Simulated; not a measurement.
System: Pm²⁺ (Z = 61, 59 electrons), configuration [Xe] 4f5 (high spin). Level of theory: scalar-relativistic Kohn-Sham, PBE, spin-polarised, spherical densities, finite nucleus. Computed with the in-house radial solver.

Wanted: the number of electrons inside radius r (solid) and the radial density 4πr²ρ (dashed).

The count levels off at 59 electrons. Half of them lie within 0.410 bohr, 90 % within 1.44 bohr and 99 % within 2.61 bohr. The radial density has minima at 0.0308, 0.132 and 0.399 bohr, where the count stands at 1.9, 11.2 and 29.1; these part the shells that the density resolves.

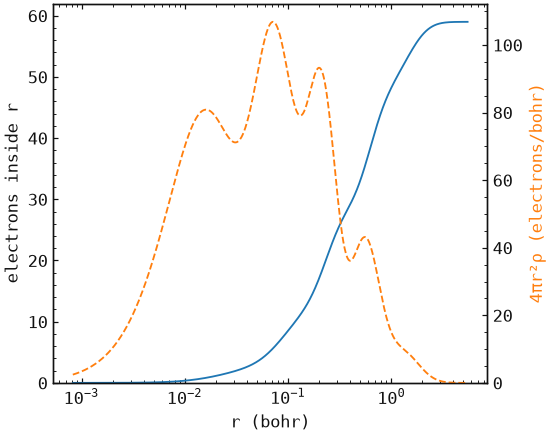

The run behind this took 0.33 s of wall time on one thread (processor not recorded).
